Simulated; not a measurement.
# Molecular dynamics, with input and output: C₃H₅Al (part 1 of 2)

- system: C₃H₅Al, SMILES C[C]1=[CH][AlH]1
- method: RKS r2SCAN-rvv10/def2-SVP

The geometry comes from this level: PBE0-D4/def2-TZVP. Figures and captions count atoms from 1; the log counts them from 0 in places.

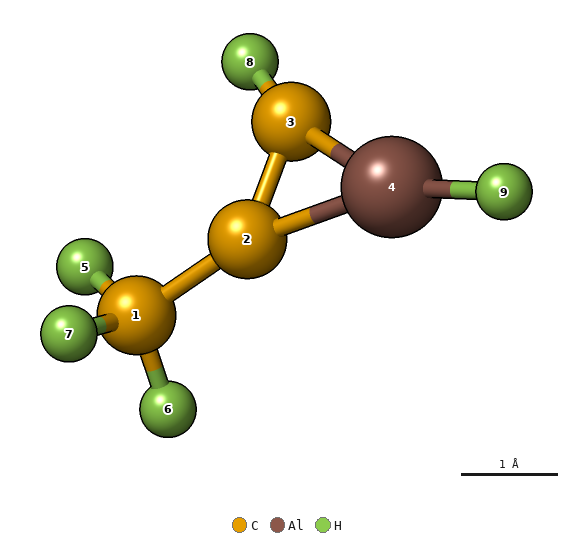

Figure 1. The starting structure (ball-and-stick view, seen at a tilt; atoms are numbered from 1 in the order of the input). Sticks mark near contacts.

### Input
```yaml
crystal:
  periodic: [false, false, false]
  atoms:
    - {symbol: C, position_ang: [0.273575, 0.856959, -1.066044]}
    - {symbol: C, position_ang: [-0.036880, 0.035845, 0.129505]}
    - {symbol: C, position_ang: [0.034560, -1.319837, 0.305317]}
    - {symbol: Al, position_ang: [-0.544892, -0.481370, 1.845643]}
    - {symbol: H, position_ang: [0.600272, 0.245459, -1.914571]}
    - {symbol: H, position_ang: [-0.601856, 1.437347, -1.371481]}
    - {symbol: H, position_ang: [1.058580, 1.584051, -0.838501]}
    - {symbol: H, position_ang: [0.345352, -2.054359, -0.438985]}
    - {symbol: H, position_ang: [-1.040212, -0.350394, 3.332017]}
basis:
  gaussian: {orbitals: def2-SVP}
hamiltonian: {xc: {name: r2SCAN}, dispersion: rvv10}
md: {timestep: 2 fs, n_steps: 20, ensemble: nvt_langevin, temperature: 1500, initial_velocities: maxwell_boltzmann, friction: 0.01, seed: 945}
```

Launched with:
```bash
dft run in.yaml --threads 2 --pin off --events-out ev --progress --plain --max-ram 4352MiB
```

### What the program printed
```
Functional definition: r2SCAN+rVV10
  name "r2SCAN+rVV10"
  cite "Furness, Kaplan, Ning, Perdew & Sun, J. Phys. Chem. Lett. 11, 8208 (2020) doi:10.1021/acs.jpclett.0c02405"
  cite "Furness, Kaplan, Ning, Perdew & Sun, J. Phys. Chem. Lett. 11, 9248 (2020) doi:10.1021/acs.jpclett.0c03077"
  cite "Vydrov & Van Voorhis, J. Chem. Phys. 133, 244103 (2010) doi:10.1063/1.3521275"
  cite "Sabatini, Gorni & de Gironcoli, Phys. Rev. B 87, 041108(R) (2013) doi:10.1103/PhysRevB.87.041108"
  cite "Ning et al., Phys. Rev. B 106, 075422 (2022) doi:10.1103/PhysRevB.106.075422"
  parent "r2scan"
  parameter k0 = 0.174
  parameter k1 = 0.065
  parameter a1 = 4.9479
  exchange = r2scan_x(k0 = k0, k1 = k1, a1 = a1)
  correlation = r2scan_c + rvv10(11.95, 0.0093)
957 factors; their error is unknown
mean field evaluation 1: about -9767.6399 eV, gradient 6.1e1 eV
mean field evaluation 2: about -9713.2689 eV, gradient 1.4e2 eV
mean field evaluation 4: about -9778.3110 eV, gradient 1.1e1 eV
mean field evaluation 8: about -9778.5967 eV, gradient 7.9e-2 eV
mean field evaluation 16: about -9778.5533 eV, gradient 6.1e-6 eV
mean field -9778.55330163 eV, -359.3552056935 hartree, gradient 6.2e-6 eV, S^2 0.000000; 0 other end points of the search recorded, 0 dependent functions left out
the calculation of the forces begins
reference -9778.55331296 eV, -359.3552061097 hartree; 18, 18 occupied and 67, 67 virtual orbitals, 957 factors
md step     0: t =     0.00 fs  T =  1333.3 K  F+E_penalty+E_count = -9778.55330163 eV  E_kin = 1.551120 eV  (28 SCF iters)
these checks for a lower state are left out or cut short: starts, cluster_reference, orbital_swaps, neighbouring_geometries, increment
957 factors; their error is unknown
mean field -9778.22833438 eV, -359.3432633673 hartree, gradient 2.0e-5 eV, S^2 0.000000; 0 other end points of the search recorded, 0 dependent functions left out
[... from here on the field's lines of each further geometry are left out, up to the last ...]
md step     1: t =     2.00 fs  T =  1037.7 K  F+E_penalty+E_count = -9778.22833438 eV  E_kin = 1.207187 eV  (29 SCF iters)
md step     2: t =     4.00 fs  T =   765.2 K  F+E_penalty+E_count = -9777.86495351 eV  E_kin = 0.890227 eV  (30 SCF iters)
md step     3: t =     6.00 fs  T =   792.8 K  F+E_penalty+E_count = -9777.77868928 eV  E_kin = 0.922270 eV  (30 SCF iters)
md step     4: t =     8.00 fs  T =   575.0 K  F+E_penalty+E_count = -9777.52096845 eV  E_kin = 0.668949 eV  (30 SCF iters)
md step     5: t =    10.00 fs  T =   655.5 K  F+E_penalty+E_count = -9777.62156367 eV  E_kin = 0.762527 eV  (31 SCF iters)
md step     6: t =    12.00 fs  T =   575.9 K  F+E_penalty+E_count = -9777.57076592 eV  E_kin = 0.669931 eV  (30 SCF iters)
md step     7: t =    14.00 fs  T =   667.5 K  F+E_penalty+E_count = -9777.56020811 eV  E_kin = 0.776519 eV  (31 SCF iters)
md step     8: t =    16.00 fs  T =   753.5 K  F+E_penalty+E_count = -9777.71351535 eV  E_kin = 0.876521 eV  (31 SCF iters)
md step     9: t =    18.00 fs  T =   936.3 K  F+E_penalty+E_count = -9777.61572096 eV  E_kin = 1.089180 eV  (31 SCF iters)
md step    10: t =    20.00 fs  T =  1190.5 K  F+E_penalty+E_count = -9777.78447360 eV  E_kin = 1.384929 eV  (31 SCF iters)
md step    11: t =    22.00 fs  T =  1205.8 K  F+E_penalty+E_count = -9777.62931424 eV  E_kin = 1.402734 eV  (31 SCF iters)
md step    12: t =    24.00 fs  T =  1053.1 K  F+E_penalty+E_count = -9777.47596687 eV  E_kin = 1.225081 eV  (30 SCF iters)
md step    13: t =    26.00 fs  T =   930.3 K  F+E_penalty+E_count = -9777.50749805 eV  E_kin = 1.082275 eV  (31 SCF iters)
md step    14: t =    28.00 fs  T =   824.3 K  F+E_penalty+E_count = -9777.31127765 eV  E_kin = 0.958930 eV  (32 SCF iters)
md step    15: t =    30.00 fs  T =   878.4 K  F+E_penalty+E_count = -9777.40369136 eV  E_kin = 1.021872 eV  (32 SCF iters)
md step    16: t =    32.00 fs  T =  1122.2 K  F+E_penalty+E_count = -9777.51693739 eV  E_kin = 1.305540 eV  (30 SCF iters)
md step    17: t =    34.00 fs  T =  1151.4 K  F+E_penalty+E_count = -9777.50328745 eV  E_kin = 1.339419 eV  (30 SCF iters)
md step    18: t =    36.00 fs  T =  1173.4 K  F+E_penalty+E_count = -9777.63187289 eV  E_kin = 1.365044 eV  (29 SCF iters)
md step    19: t =    38.00 fs  T =  1212.6 K  F+E_penalty+E_count = -9777.82770939 eV  E_kin = 1.410700 eV  (30 SCF iters)
the calculation of the forces begins
reference -9777.83236483 eV, -359.3287117545 hartree; 18, 18 occupied and 67, 67 virtual orbitals, 957 factors
957 factors; their error is unknown
mean field evaluation 192: about -9777.8324 eV, gradient 3.2e-4 eV
mean field -9777.83235364 eV, -359.3287113436 hartree, gradient 2.1e-5 eV, S^2 0.000000; 1 other end points of the search recorded, 0 dependent functions left out
the calculation of the forces begins
reference -9777.83236483 eV, -359.3287117545 hartree; 18, 18 occupied and 67, 67 virtual orbitals, 957 factors
md step    20: t =    40.00 fs  T =  1026.3 K  F+E_penalty+E_count = -9777.83235364 eV  E_kin = 1.193910 eV  (29 SCF iters)
```

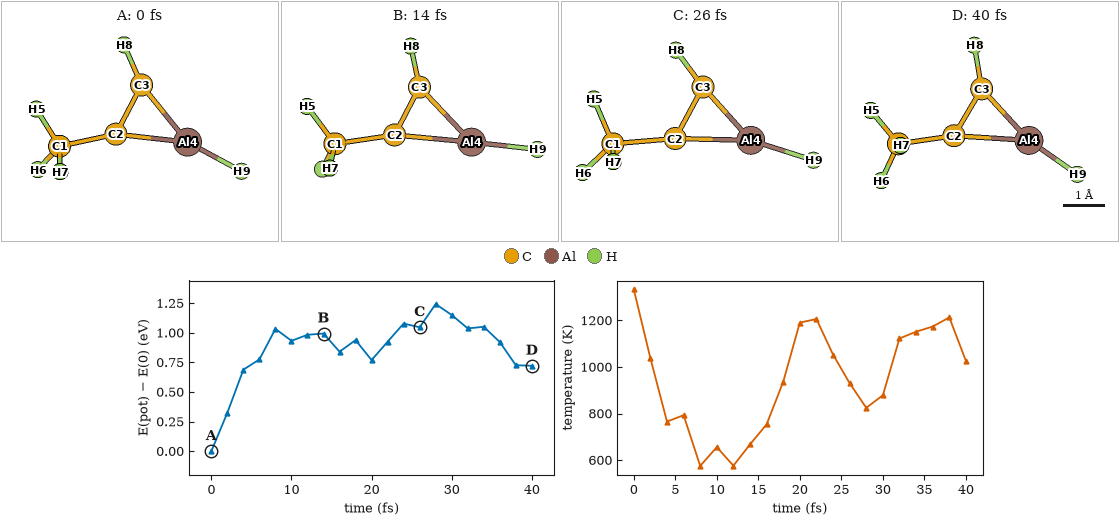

Figure 2. Frames of the molecular dynamics (ball-and-stick, seen at a tilt) above the curves, on which the letters mark them. The trajectory kept here has 21 frames over 40 fs. The temperature starts at 1333 K, ranges from 575 to 1333 K and averages 1070 K over the second half. The potential energy ends 0.721 eV above its first value. After an unweighted best fit of the last frame on the first, the root-mean-square displacement is 0.27 Å, and H7 has moved furthest (0.46 Å).

```
Total energy: -9777.83236483 eV, -359.3287117545 hartree
Atom 0 at     0.280855     0.844995    -1.062898 Å, force    -1.764995     0.109285    -0.633583 eV/Å
Atom 1 at     0.113146     0.126668     0.161137 Å, force    -1.616183    -1.069680     1.701827 eV/Å
Atom 2 at     0.482921    -1.130751     0.474149 Å, force     1.962965    -2.530643    -0.236678 eV/Å
Atom 3 at    -0.413789    -0.577412     1.911686 Å, force    -0.256108     1.396607    -0.445607 eV/Å
Atom 4 at     0.533048     0.308711    -1.951514 Å, force    -0.398629    -1.340416    -1.058607 eV/Å
Atom 5 at    -0.525055     1.552215    -1.237762 Å, force    -0.052961     0.502822    -0.244204 eV/Å
Atom 6 at     1.184320     1.300811    -0.938757 Å, force     2.886920     2.592716     0.520973 eV/Å
Atom 7 at     1.134338    -1.898967     0.013665 Å, force    -0.267246     0.287962    -0.578888 eV/Å
Atom 8 at    -1.058310    -0.373404     3.258784 Å, force    -0.493763     0.051348     0.974767 eV/Å
Dipole moment:    -0.004160    -0.009112     0.055014 e Å
```

### Trajectory as extended XYZ (Å, eV, eV/Å), 21 frames, from step=0 to step=20
```
9
Properties=species:S:1:pos:R:3:forces:R:3 step=0 time_fs=0.0 energy=-9778.55330 temperature=1333.3
C     0.2736    0.8570   -1.0660   -0.0262  -0.1090   0.1115
C    -0.0369    0.0358    0.1295    0.0003   0.4306  -0.1244
C     0.0346   -1.3198    0.3053   -0.0222  -0.3403   0.1646
Al   -0.5449   -0.4814    1.8456   -0.1240   0.0431   0.3701
H     0.6003    0.2455   -1.9146    0.0961  -0.1601  -0.2535
H    -0.6019    1.4373   -1.3715   -0.2318   0.1811  -0.0905
H     1.0586    1.5841   -0.8385    0.2081   0.2199   0.0512
H     0.3454   -2.0544   -0.4390    0.1151  -0.2649  -0.2769
H    -1.0402   -0.3504    3.3320   -0.0154  -0.0004   0.0479
9
Properties=species:S:1:pos:R:3:forces:R:3 step=1 time_fs=2.0 energy=-9778.22833 temperature=1037.7
C     0.2744    0.8403   -1.0749    0.2224   2.6716  -0.8331
C    -0.0136    0.0519    0.0907   -1.1380  -0.6979   2.4881
C     0.0167   -1.3071    0.3028    0.8021  -0.0846  -0.2186
Al   -0.5558   -0.4861    1.8661    0.2827   0.2817  -1.1329
H     0.5508    0.1518   -1.8944    0.2598   0.4123  -0.3152
H    -0.6849    1.4399   -1.3804    1.6280  -0.8205   0.3623
H     1.1193    1.6428   -0.8290   -1.5623  -1.4966  -0.7465
H     0.4870   -1.9891   -0.4253   -0.3347  -0.3131  -0.0766
H    -1.0092   -0.4604    3.3400   -0.1599   0.0471   0.4725
9
Properties=species:S:1:pos:R:3:forces:R:3 step=2 time_fs=4.0 energy=-9777.86495 temperature=765.2
C     0.2797    0.8309   -1.0884    0.2594   2.5648  -1.7038
C     0.0002    0.0644    0.0618   -1.8217  -1.5868   4.0666
C    -0.0001   -1.2953    0.3000    1.9211  -0.3357  -0.8870
Al   -0.5673   -0.4918    1.8834    0.3838   0.4190  -1.5556
H     0.5196    0.0746   -1.9001    0.2271   1.1619   0.0780
H    -0.7123    1.4107   -1.3520    1.8584  -0.7920   0.1212
H     1.1155    1.6475   -0.8385   -1.5386  -1.5961  -0.9513
H     0.6240   -1.9431   -0.4092   -1.1669   0.0968   0.5152
H    -0.9701   -0.5630    3.3818   -0.1225   0.0680   0.3168
9
Properties=species:S:1:pos:R:3:forces:R:3 step=3 time_fs=6.0 energy=-9777.77869 temperature=792.8
C     0.2891    0.8268   -1.1082   -0.2519   0.5445  -1.6117
C     0.0071    0.0693    0.0442   -1.9563  -1.9018   4.5287
C    -0.0100   -1.2863    0.2950    2.4753  -0.4037  -0.7147
Al   -0.5782   -0.4969    1.8991    0.3730   0.3753  -1.4025
H     0.4812    0.0494   -1.9116    0.3496   1.2113   0.0300
H    -0.6810    1.3489   -1.2969    0.5998   0.0653  -0.5075
H     1.0551    1.5968   -0.8914    0.0277  -0.1860  -0.5951
H     0.7202   -1.9117   -0.3598   -1.6068   0.1430   0.5105
H    -0.9216   -0.6602    3.4479   -0.0103   0.1522  -0.2378
9
Properties=species:S:1:pos:R:3:forces:R:3 step=4 time_fs=8.0 energy=-9777.52097 temperature=575.0
C     0.3004    0.8274   -1.1328   -1.6074  -2.7508  -0.8052
C     0.0063    0.0675    0.0401   -1.5433  -1.4601   3.9196
C    -0.0092   -1.2804    0.2897    1.9063  -0.1105   0.4006
Al   -0.5882   -0.5042    1.9137    0.3934   0.2265  -1.2793
H     0.4498    0.0849   -1.9358    0.4829   0.5002  -0.4049
H    -0.6469    1.2831   -1.2521   -1.2524   1.2251  -1.0081
H     1.0080    1.5375   -0.9758    2.6522   2.5131   0.1286
H     0.7486   -1.8876   -0.2745   -1.0719  -0.4258  -0.2587
H    -0.8764   -0.7534    3.5037    0.0403   0.2824  -0.6927
9
Properties=species:S:1:pos:R:3:forces:R:3 step=5 time_fs=10.0 energy=-9777.62156 temperature=655.5
C     0.3149    0.8242   -1.1606   -1.2868  -0.2283   0.8962
C    -0.0003    0.0634    0.0519   -0.8819  -0.5622   2.4641
C     0.0049   -1.2763    0.2872    0.1897   0.7117   2.0774
Al   -0.5985   -0.5118    1.9241    0.5072   0.0441  -1.3412
H     0.4514    0.1405   -1.9845    0.4813  -0.2998  -0.7530
H    -0.6805    1.2678   -1.2422   -0.0294   0.8942  -0.9277
H     1.0764    1.5709   -1.0316    0.5477   0.6831  -0.0873
H     0.7269   -1.8786   -0.1933    0.4764  -1.6373  -1.4981
H    -0.8254   -0.8276    3.5268   -0.0040   0.3945  -0.8304
9
Properties=species:S:1:pos:R:3:forces:R:3 step=6 time_fs=12.0 energy=-9777.57077 temperature=575.9
C     0.3279    0.8196   -1.1830   -0.8817   1.9467   1.5326
C    -0.0077    0.0582    0.0759   -0.2286   0.3472   0.7534
C     0.0278   -1.2718    0.2902    0.1309  -0.1249   2.3525
Al   -0.6060   -0.5177    1.9310    0.6728  -0.1429  -1.3726
H     0.4792    0.1808   -2.0575    0.2418  -0.2679  -0.1139
H    -0.7217    1.2940   -1.2522    1.6002   0.2279  -0.7909
H     1.1812    1.6211   -1.0650   -1.6961  -1.2575  -0.2219
H     0.7220   -1.9298   -0.1774    0.2510  -1.2013  -1.3343
H    -0.7702   -0.8793    3.5303   -0.0903   0.4726  -0.8048
```

The run behind this (9 atoms in its input) took 98 s (wall time) on 2 threads of Arm Neoverse V1. The host was shared, so the time is rough. The program was a development build.
